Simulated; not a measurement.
# AlP (singlet): RKS PBE0, RPA-PBE over a scan of the distance Al1–P2, cc-pVDZ

How well do these functionals follow the top wave-function level for AlP (singlet) over a scan of the distance Al1–P2?

Computed with an electronic-structure code, Gaussian basis. Level: cc-pVDZ, all electrons in the functionals, frozen cores in the correlation of double hybrids and RPA.

Plan: RKS PBE0, RPA-PBE, at 1.681 Å; 1.903 Å; 2.073 Å; 2.260 Å; 2.566 Å; 2.824 Å; 3.305 Å; 3.815 Å; 4.645 Å; 5.704 Å; 7.191 Å.

32 further runs of the same task are left out: 6 for a known fault of the program, 21 that didn't finish, 5 set aside as unsound or not needed.

### Step 1. What is computed

The geometry derives from a PBE0/def2-TZVP stationary point (not a proven minimum). One bond is set to the value named and the two fragments are kept rigid.

2 atoms, charge 0, spin multiplicity 1.

Atoms are counted from 1 here; the program's logs count them from 0.

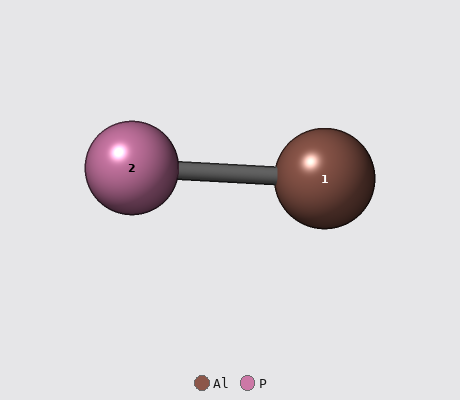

The structure; aluminium brown, phosphorus pink; atoms are numbered from 1 in the order of the file.

No dispersion term is added.

The geometry shown and the zero of energy belong to the point 2.073 Å. The yardstick, RCCSDTQ, and other wave-function levels (R restricted, U unrestricted, valence and pair active spaces) come from earlier runs.

### Step 2. RKS PBE0, 1.681 Å

The input, in.yaml:

```yaml
crystal:
  periodic: [false, false, false]
  atoms:
    - {symbol: Al, position_ang: [0.000000, 0.000000, 0.000000]}
    - {symbol: P, position_ang: [0.000000, 0.000000, 1.681000]}
basis:
  gaussian: {orbitals: cc-pVDZ}
hamiltonian: {xc: {name: PBE0}}
```

Started as:

```
$ dft run in.yaml --threads 1 --pin off --events-out ev --progress --plain --max-ram 2393MiB
```

Log:

```text
Functional definition: PBE0
  name "PBE0"
  cite "Adamo & Barone, J. Chem. Phys. 110, 6158 (1999) doi:10.1063/1.478522"
  cite "Perdew, Burke & Ernzerhof, Phys. Rev. Lett. 77, 3865 (1996) doi:10.1103/PhysRevLett.77.3865"
  parent pbe
  parameter a = 0.25
  parameter kappa = 0.804
  parameter beta = 0.06672455060314922
  exchange = (1 - a)*pbe_x(kappa = kappa, mu = beta*pi^2/3) + a*exact_x
  correlation = pbe_c(beta = beta)
374 factors; integrals over basis functions are off by at most 1.0e-3 eV
mean field evaluation 1: about -15868.5838 eV, gradient 3.1e1 eV
mean field evaluation 2: about -15840.4587 eV, gradient 8.0e1 eV
mean field evaluation 4: about -15872.8571 eV, gradient 5.5e0 eV
mean field evaluation 8: about -15872.9906 eV, gradient 4.6e-2 eV
mean field -15872.99058616 eV, -583.3216449419 hartree, gradient 6.7e-5 eV, S^2 0.000000; 0 other end points of the search recorded, 0 dependent functions left out
reference -15872.99060463 eV, -583.3216456206 hartree; 14, 14 occupied and 22, 22 virtual orbitals, 374 factors
Total energy: -15872.99060463 eV, -583.3216456206 hartree
```

Run time: 0.54 s. Hardware: 1 thread of Arm Neoverse V1, shared host.

### Step 3. RKS PBE0, 1.903 Å

The input, in.yaml:

```yaml
crystal:
  periodic: [false, false, false]
  atoms:
    - {symbol: Al, position_ang: [0.000000, 0.000000, 0.000000]}
    - {symbol: P, position_ang: [0.000000, 0.000000, 1.903000]}
basis:
  gaussian: {orbitals: cc-pVDZ}
hamiltonian: {xc: {name: PBE0}}
```

Launched as before.

Log:

```text
Functional definition: PBE0
  name "PBE0"
  cite "Adamo & Barone, J. Chem. Phys. 110, 6158 (1999) doi:10.1063/1.478522"
  cite "Perdew, Burke & Ernzerhof, Phys. Rev. Lett. 77, 3865 (1996) doi:10.1103/PhysRevLett.77.3865"
  parent pbe
  parameter a = 0.25
  parameter kappa = 0.804
  parameter beta = 0.06672455060314922
  exchange = (1 - a)*pbe_x(kappa = kappa, mu = beta*pi^2/3) + a*exact_x
  correlation = pbe_c(beta = beta)
374 factors; integrals over basis functions are off by at most 9.2e-4 eV
mean field evaluation 1: about -15870.8475 eV, gradient 3.0e1 eV
mean field evaluation 2: about -15831.5127 eV, gradient 8.8e1 eV
mean field evaluation 4: about -15875.2095 eV, gradient 5.5e0 eV
mean field evaluation 8: about -15875.3447 eV, gradient 6.3e-2 eV
mean field evaluation 16: about -15875.3447 eV, gradient 1.1e-5 eV
mean field -15875.34469731 eV, -583.4081569310 hartree, gradient 1.1e-5 eV, S^2 0.000000; 1 other end points of the search recorded, 0 dependent functions left out
reference -15875.34471596 eV, -583.4081576165 hartree; 14, 14 occupied and 22, 22 virtual orbitals, 374 factors
Total energy: -15875.34471596 eV, -583.4081576165 hartree
```

Wall time 0.66 s (1 thread of Arm Neoverse V1, shared host).

### Step 4. RKS PBE0, 2.073 Å

The input, in.yaml:

```yaml
crystal:
  periodic: [false, false, false]
  atoms:
    - {symbol: Al, position_ang: [0.000000, 0.000000, 0.000000]}
    - {symbol: P, position_ang: [0.000000, 0.000000, 2.072600]}
basis:
  gaussian: {orbitals: cc-pVDZ}
hamiltonian: {xc: {name: PBE0}}
```

Launched as before.

Log, shortened:

```text
Functional definition: PBE0
  name "PBE0"
  cite "Adamo & Barone, J. Chem. Phys. 110, 6158 (1999) doi:10.1063/1.478522"
  cite "Perdew, Burke & Ernzerhof, Phys. Rev. Lett. 77, 3865 (1996) doi:10.1103/PhysRevLett.77.3865"
  parent pbe
[...]
374 factors; integrals over basis functions are off by at most 7.6e-4 eV
[...]
mean field -15875.76193422 eV, -583.4234901047 hartree, gradient 4.4e-6 eV, S^2 0.000000; 4 other end points of the search recorded, 0 dependent functions left out
reference -15875.76195316 eV, -583.4234908006 hartree; 14, 14 occupied and 22, 22 virtual orbitals, 374 factors
Total energy: -15875.76195316 eV, -583.4234908006 hartree
```

It took 1.2 s on 1 thread of Arm Neoverse V1, shared host.

### Step 5. RKS PBE0, 2.260 Å

The input, in.yaml:

```yaml
crystal:
  periodic: [false, false, false]
  atoms:
    - {symbol: Al, position_ang: [0.000000, 0.000000, 0.000000]}
    - {symbol: P, position_ang: [0.000000, 0.000000, 2.260000]}
basis:
  gaussian: {orbitals: cc-pVDZ}
hamiltonian: {xc: {name: PBE0}}
```

Same command.

Log, shortened:

```text
Functional definition: PBE0
  name "PBE0"
  cite "Adamo & Barone, J. Chem. Phys. 110, 6158 (1999) doi:10.1063/1.478522"
  cite "Perdew, Burke & Ernzerhof, Phys. Rev. Lett. 77, 3865 (1996) doi:10.1103/PhysRevLett.77.3865"
  parent pbe
[...]
374 factors; integrals over basis functions are off by at most 6.9e-4 eV
[...]
mean field -15875.62827067 eV, -583.4185780596 hartree, gradient 2.5e-5 eV, S^2 0.000000; 9 other end points of the search recorded, 0 dependent functions left out
reference -15875.62829012 eV, -583.4185787745 hartree; 14, 14 occupied and 22, 22 virtual orbitals, 374 factors
Total energy: -15875.62829012 eV, -583.4185787745 hartree
```

Wall time 1.8 s (1 thread of Arm Neoverse V1, shared host).

From 2.073 Å: +0.134 eV.

### Step 6. RKS PBE0, 2.566 Å

The input, in.yaml:

```yaml
crystal:
  periodic: [false, false, false]
  atoms:
    - {symbol: Al, position_ang: [0.000000, 0.000000, 0.000000]}
    - {symbol: P, position_ang: [0.000000, 0.000000, 2.566000]}
basis:
  gaussian: {orbitals: cc-pVDZ}
hamiltonian: {xc: {name: PBE0}}
```

Same command.

Log, shortened:

```text
Functional definition: PBE0
  name "PBE0"
  cite "Adamo & Barone, J. Chem. Phys. 110, 6158 (1999) doi:10.1063/1.478522"
  cite "Perdew, Burke & Ernzerhof, Phys. Rev. Lett. 77, 3865 (1996) doi:10.1103/PhysRevLett.77.3865"
  parent pbe
[...]
374 factors; integrals over basis functions are off by at most 9.5e-4 eV
[...]
mean field -15875.30031041 eV, -583.4065257425 hartree, gradient 4.6e-6 eV, S^2 0.000000; 9 other end points of the search recorded, 0 dependent functions left out
reference -15875.30033040 eV, -583.4065264773 hartree; 14, 14 occupied and 22, 22 virtual orbitals, 374 factors
Total energy: -15875.30033040 eV, -583.4065264773 hartree
```

Run time: 2.7 s. Hardware: 1 thread of Arm Neoverse V1, shared host.

From 2.073 Å: +0.462 eV.

### Step 7. RKS PBE0, 2.824 Å

The input, in.yaml:

```yaml
crystal:
  periodic: [false, false, false]
  atoms:
    - {symbol: Al, position_ang: [0.000000, 0.000000, 0.000000]}
    - {symbol: P, position_ang: [0.000000, 0.000000, 2.824000]}
basis:
  gaussian: {orbitals: cc-pVDZ}
hamiltonian: {xc: {name: PBE0}}
```

The command is unchanged.

Log, shortened:

```text
Functional definition: PBE0
  name "PBE0"
  cite "Adamo & Barone, J. Chem. Phys. 110, 6158 (1999) doi:10.1063/1.478522"
  cite "Perdew, Burke & Ernzerhof, Phys. Rev. Lett. 77, 3865 (1996) doi:10.1103/PhysRevLett.77.3865"
  parent pbe
[...]
374 factors; integrals over basis functions are off by at most 9.8e-4 eV
[...]
mean field -15874.98751968 eV, -583.3950308952 hartree, gradient 1.3e-5 eV, S^2 0.000000; 6 other end points of the search recorded, 0 dependent functions left out
reference -15874.98754014 eV, -583.3950316470 hartree; 14, 14 occupied and 22, 22 virtual orbitals, 374 factors
Total energy: -15874.98754014 eV, -583.3950316470 hartree
```

It took 2 s on 1 thread of Arm Neoverse V1, shared host.

From 2.073 Å: +0.774 eV.

### Step 8. RKS PBE0, 3.305 Å

The input, in.yaml:

```yaml
crystal:
  periodic: [false, false, false]
  atoms:
    - {symbol: Al, position_ang: [0.000000, 0.000000, 0.000000]}
    - {symbol: P, position_ang: [0.000000, 0.000000, 3.305000]}
basis:
  gaussian: {orbitals: cc-pVDZ}
hamiltonian: {xc: {name: PBE0}}
```

Same command.

Log:

```text
Functional definition: PBE0
  name "PBE0"
  cite "Adamo & Barone, J. Chem. Phys. 110, 6158 (1999) doi:10.1063/1.478522"
  cite "Perdew, Burke & Ernzerhof, Phys. Rev. Lett. 77, 3865 (1996) doi:10.1103/PhysRevLett.77.3865"
  parent pbe
  parameter a = 0.25
  parameter kappa = 0.804
  parameter beta = 0.06672455060314922
  exchange = (1 - a)*pbe_x(kappa = kappa, mu = beta*pi^2/3) + a*exact_x
  correlation = pbe_c(beta = beta)
374 factors; integrals over basis functions are off by at most 6.1e-4 eV
mean field evaluation 1: about -15872.6576 eV, gradient 1.4e1 eV
mean field evaluation 2: about -15840.1248 eV, gradient 6.3e1 eV
mean field evaluation 4: about -15874.1580 eV, gradient 8.0e-1 eV
mean field evaluation 8: about -15874.1623 eV, gradient 9.5e-3 eV
mean field evaluation 16: about -15874.0622 eV, gradient 4.5e0 eV
mean field -15874.16226357 eV, -583.3647032926 hartree, gradient 6.6e-6 eV, S^2 0.000000; 2 other end points of the search recorded, 0 dependent functions left out
reference -15874.16228476 eV, -583.3647040712 hartree; 14, 14 occupied and 22, 22 virtual orbitals, 374 factors
Total energy: -15874.16228476 eV, -583.3647040712 hartree
```

Wall time 0.81 s (1 thread of Arm Neoverse V1, shared host).

From 2.073 Å: +1.600 eV.

### Step 9. RKS PBE0, 3.815 Å

The input, in.yaml:

```yaml
crystal:
  periodic: [false, false, false]
  atoms:
    - {symbol: Al, position_ang: [0.000000, 0.000000, 0.000000]}
    - {symbol: P, position_ang: [0.000000, 0.000000, 3.815000]}
basis:
  gaussian: {orbitals: cc-pVDZ}
hamiltonian: {xc: {name: PBE0}}
```

Same command.

Log, shortened:

```text
Functional definition: PBE0
  name "PBE0"
  cite "Adamo & Barone, J. Chem. Phys. 110, 6158 (1999) doi:10.1063/1.478522"
  cite "Perdew, Burke & Ernzerhof, Phys. Rev. Lett. 77, 3865 (1996) doi:10.1103/PhysRevLett.77.3865"
  parent pbe
[...]
374 factors; integrals over basis functions are off by at most 3.8e-4 eV
[...]
mean field -15873.34928531 eV, -583.3348268927 hartree, gradient 4.3e-6 eV, S^2 0.000000; 2 other end points of the search recorded, 0 dependent functions left out
reference -15873.34930700 eV, -583.3348276898 hartree; 14, 14 occupied and 22, 22 virtual orbitals, 374 factors
Total energy: -15873.34930700 eV, -583.3348276898 hartree
```

It took 0.96 s on 1 thread of Arm Neoverse V1, shared host.

From 2.073 Å: +2.413 eV.

### Step 10. RKS PBE0, 4.645 Å

The input, in.yaml:

```yaml
crystal:
  periodic: [false, false, false]
  atoms:
    - {symbol: Al, position_ang: [0.000000, 0.000000, 0.000000]}
    - {symbol: P, position_ang: [0.000000, 0.000000, 4.645000]}
basis:
  gaussian: {orbitals: cc-pVDZ}
hamiltonian: {xc: {name: PBE0}}
```

The command is unchanged.

Log, shortened:

```text
Functional definition: PBE0
  name "PBE0"
  cite "Adamo & Barone, J. Chem. Phys. 110, 6158 (1999) doi:10.1063/1.478522"
  cite "Perdew, Burke & Ernzerhof, Phys. Rev. Lett. 77, 3865 (1996) doi:10.1103/PhysRevLett.77.3865"
  parent pbe
[...]
374 factors; integrals over basis functions are off by at most 2.6e-4 eV
[...]
mean field -15872.41624600 eV, -583.3005383304 hartree, gradient 9.2e-6 eV, S^2 0.000000; 8 other end points of the search recorded, 0 dependent functions left out
reference -15872.41626876 eV, -583.3005391666 hartree; 14, 14 occupied and 22, 22 virtual orbitals, 374 factors
Total energy: -15872.41626876 eV, -583.3005391666 hartree
```

Wall time 2.1 s (1 thread of Arm Neoverse V1, shared host).

From 2.073 Å: +3.346 eV.

### Step 11. RKS PBE0, 5.704 Å

The input, in.yaml:

```yaml
crystal:
  periodic: [false, false, false]
  atoms:
    - {symbol: Al, position_ang: [0.000000, 0.000000, 0.000000]}
    - {symbol: P, position_ang: [0.000000, 0.000000, 5.704000]}
basis:
  gaussian: {orbitals: cc-pVDZ}
hamiltonian: {xc: {name: PBE0}}
```

Launched as before.

Log, shortened:

```text
Functional definition: PBE0
  name "PBE0"
  cite "Adamo & Barone, J. Chem. Phys. 110, 6158 (1999) doi:10.1063/1.478522"
  cite "Perdew, Burke & Ernzerhof, Phys. Rev. Lett. 77, 3865 (1996) doi:10.1103/PhysRevLett.77.3865"
  parent pbe
[...]
374 factors; integrals over basis functions are off by at most 3.2e-4 eV
[...]
mean field -15871.78983123 eV, -583.2775180123 hartree, gradient 9.6e-6 eV, S^2 0.000000; 6 other end points of the search recorded, 0 dependent functions left out
reference -15871.78985542 eV, -583.2775189012 hartree; 14, 14 occupied and 22, 22 virtual orbitals, 374 factors
Total energy: -15871.78985542 eV, -583.2775189012 hartree
```

Run time: 1.9 s. Hardware: 1 thread of Arm Neoverse V1, shared host.

From 2.073 Å: +3.972 eV.

### Step 12. RKS PBE0, 7.191 Å

The input, in.yaml:

```yaml
crystal:
  periodic: [false, false, false]
  atoms:
    - {symbol: Al, position_ang: [0.000000, 0.000000, 0.000000]}
    - {symbol: P, position_ang: [0.000000, 0.000000, 7.191000]}
basis:
  gaussian: {orbitals: cc-pVDZ}
hamiltonian: {xc: {name: PBE0}}
```

The command is unchanged.

Log, shortened:

```text
Functional definition: PBE0
  name "PBE0"
  cite "Adamo & Barone, J. Chem. Phys. 110, 6158 (1999) doi:10.1063/1.478522"
  cite "Perdew, Burke & Ernzerhof, Phys. Rev. Lett. 77, 3865 (1996) doi:10.1103/PhysRevLett.77.3865"
  parent pbe
[...]
374 factors; integrals over basis functions are off by at most 9.8e-5 eV
[...]
mean field -15871.44511508 eV, -583.2648499275 hartree, gradient 1.5e-6 eV, S^2 0.000000; 6 other end points of the search recorded, 0 dependent functions left out
reference -15871.44514171 eV, -583.2648509059 hartree; 14, 14 occupied and 22, 22 virtual orbitals, 374 factors
Total energy: -15871.44514171 eV, -583.2648509059 hartree
```

It took 2 s on 1 thread of Arm Neoverse V1, shared host.

From 2.073 Å: +4.317 eV.

### Step 13. RPA-PBE, 1.681 Å

The input, in.yaml:

```yaml
crystal:
  periodic: [false, false, false]
  atoms:
    - {symbol: Al, position_ang: [0.000000, 0.000000, 0.000000]}
    - {symbol: P, position_ang: [0.000000, 0.000000, 1.681000]}
basis:
  gaussian: {orbitals: cc-pVDZ}
magnetization: {spin_polarized: true, initial_magnetization: 0}
hamiltonian: {xc: {name: PBE}}
correlation: {method: rpa, electrons: outside_noble_gas}
```

The command is unchanged.

Log, shortened:

```text
Functional definition: PBE
  name "PBE"
  cite "Perdew, Burke & Ernzerhof, Phys. Rev. Lett. 77, 3865 (1996) doi:10.1103/PhysRevLett.77.3865"
  parent pbe
[...]
374 factors; integrals over basis functions are off by at most 1.0e-3 eV
[...]
mean field -15871.77526382 eV, -583.2769826699 hartree, gradient 4.4e-6 eV, S^2 0.000000; 10 other end points of the search recorded, 0 dependent functions left out
10 core orbitals not correlated: weight in the atoms' cores, before any rotation towards them, 0.999 or more for the frozen orbitals, at most 0.000 for the correlated occupied ones
reference -15848.22978775 eV, -582.4117023838 hartree; 4, 4 occupied and 22, 22 virtual orbitals, 374 factors
Total energy: -15856.21775158 eV, -582.7052546401 hartree
```

It took 4.8 s on 1 thread of Arm Neoverse V1, shared host.

From the report: ⟨S²⟩ of the determinant 0.000 (pure singlet: 0.00).

### Step 14. RPA-PBE, 1.903 Å

Changes to in.yaml since step 13:

```diff
@@ -4,3 +4,3 @@
     - {symbol: Al, position_ang: [0.000000, 0.000000, 0.000000]}
-    - {symbol: P, position_ang: [0.000000, 0.000000, 1.681000]}
+    - {symbol: P, position_ang: [0.000000, 0.000000, 1.903000]}
 basis:
```

Launched as before.

Log, shortened:

```text
Functional definition: PBE
  name "PBE"
  cite "Perdew, Burke & Ernzerhof, Phys. Rev. Lett. 77, 3865 (1996) doi:10.1103/PhysRevLett.77.3865"
  parent pbe
[...]
374 factors; integrals over basis functions are off by at most 9.2e-4 eV
[...]
mean field -15874.31073825 eV, -583.3701596366 hartree, gradient 2.9e-6 eV, S^2 0.598359; 19 other end points of the search recorded, 0 dependent functions left out
10 core orbitals not correlated: weight in the atoms' cores, before any rotation towards them, 1.000 or more for the frozen orbitals, at most 0.000 for the correlated occupied ones
reference -15851.11153931 eV, -582.5176048004 hartree; 4, 4 occupied and 22, 22 virtual orbitals, 374 factors
Total energy: -15858.89496778 eV, -582.8036405208 hartree
```

Run time: 9 s. Hardware: 1 thread of Arm Neoverse V1, shared host.

From the report: ⟨S²⟩ of the determinant 0.598 (pure singlet: 0.00). The determinant is far from a pure spin state, so its energy mixes those of several spin states (harmless only where they are near-degenerate, as at dissociation).

### Step 15. RPA-PBE, 2.073 Å

Changes to in.yaml since step 14:

```diff
@@ -4,3 +4,3 @@
     - {symbol: Al, position_ang: [0.000000, 0.000000, 0.000000]}
-    - {symbol: P, position_ang: [0.000000, 0.000000, 1.903000]}
+    - {symbol: P, position_ang: [0.000000, 0.000000, 2.072600]}
 basis:
```

Launched as before.

Log, shortened:

```text
Functional definition: PBE
  name "PBE"
  cite "Perdew, Burke & Ernzerhof, Phys. Rev. Lett. 77, 3865 (1996) doi:10.1103/PhysRevLett.77.3865"
  parent pbe
[...]
374 factors; integrals over basis functions are off by at most 7.6e-4 eV
[...]
mean field -15875.02102004 eV, -583.3962620107 hartree, gradient 8.6e-7 eV, S^2 1.011968; 21 other end points of the search recorded, 0 dependent functions left out
10 core orbitals not correlated: weight in the atoms' cores, before any rotation towards them, 1.000 or more for the frozen orbitals, at most 0.000 for the correlated occupied ones
reference -15852.61743576 eV, -582.5729454740 hartree; 4, 4 occupied and 22, 22 virtual orbitals, 374 factors
Total energy: -15859.69682905 eV, -582.8331083792 hartree
```

It took 16 s on 1 thread of Arm Neoverse V1, shared host.

From the report: ⟨S²⟩ of the determinant 1.012 (pure singlet: 0.00). The determinant is far from a pure spin state, so its energy mixes those of several spin states (harmless only where they are near-degenerate, as at dissociation).

### Step 16. RPA-PBE, 2.260 Å

Changes to in.yaml since step 15:

```diff
@@ -4,3 +4,3 @@
     - {symbol: Al, position_ang: [0.000000, 0.000000, 0.000000]}
-    - {symbol: P, position_ang: [0.000000, 0.000000, 2.072600]}
+    - {symbol: P, position_ang: [0.000000, 0.000000, 2.260000]}
 basis:
```

The command is unchanged.

Log, shortened:

```text
Functional definition: PBE
  name "PBE"
  cite "Perdew, Burke & Ernzerhof, Phys. Rev. Lett. 77, 3865 (1996) doi:10.1103/PhysRevLett.77.3865"
  parent pbe
[...]
374 factors; integrals over basis functions are off by at most 6.9e-4 eV
[...]
mean field -15875.21110035 eV, -583.4032473331 hartree, gradient 7.3e-7 eV, S^2 1.014380; 19 other end points of the search recorded, 0 dependent functions left out
10 core orbitals not correlated: weight in the atoms' cores, before any rotation towards them, 1.000 or more for the frozen orbitals, at most 0.000 for the correlated occupied ones
reference -15852.74451183 eV, -582.5776154337 hartree; 4, 4 occupied and 22, 22 virtual orbitals, 374 factors
Total energy: -15859.95332793 eV, -582.8425345388 hartree
```

It took 13 s on 1 thread of Arm Neoverse V1, shared host.

From the report: ⟨S²⟩ of the determinant 1.014 (pure singlet: 0.00). The determinant is far from a pure spin state, so its energy mixes those of several spin states (harmless only where they are near-degenerate, as at dissociation).

From 2.073 Å: -0.256 eV.

### Step 17. RPA-PBE, 2.566 Å

Changes to in.yaml since step 16:

```diff
@@ -4,3 +4,3 @@
     - {symbol: Al, position_ang: [0.000000, 0.000000, 0.000000]}
-    - {symbol: P, position_ang: [0.000000, 0.000000, 2.260000]}
+    - {symbol: P, position_ang: [0.000000, 0.000000, 2.566000]}
 basis:
```

Launched as before.

Log, shortened:

```text
Functional definition: PBE
  name "PBE"
  cite "Perdew, Burke & Ernzerhof, Phys. Rev. Lett. 77, 3865 (1996) doi:10.1103/PhysRevLett.77.3865"
  parent pbe
[...]
374 factors; integrals over basis functions are off by at most 9.5e-4 eV
[...]
mean field -15874.93046669 eV, -583.3929342366 hartree, gradient 3.0e-6 eV, S^2 1.006113; 17 other end points of the search recorded, 0 dependent functions left out
10 core orbitals not correlated: weight in the atoms' cores, before any rotation towards them, 1.000 or more for the frozen orbitals, at most 0.000 for the correlated occupied ones
reference -15852.98042639 eV, -582.5862851336 hartree; 4, 4 occupied and 22, 22 virtual orbitals, 374 factors
Total energy: -15859.88514373 eV, -582.8400288156 hartree
```

Run time: 14 s. Hardware: 1 thread of Arm Neoverse V1, shared host.

From the report: ⟨S²⟩ of the determinant 1.006 (pure singlet: 0.00). The determinant is far from a pure spin state, so its energy mixes those of several spin states (harmless only where they are near-degenerate, as at dissociation).

From 2.073 Å: -0.188 eV.

(Continued in part 2 of 2.)
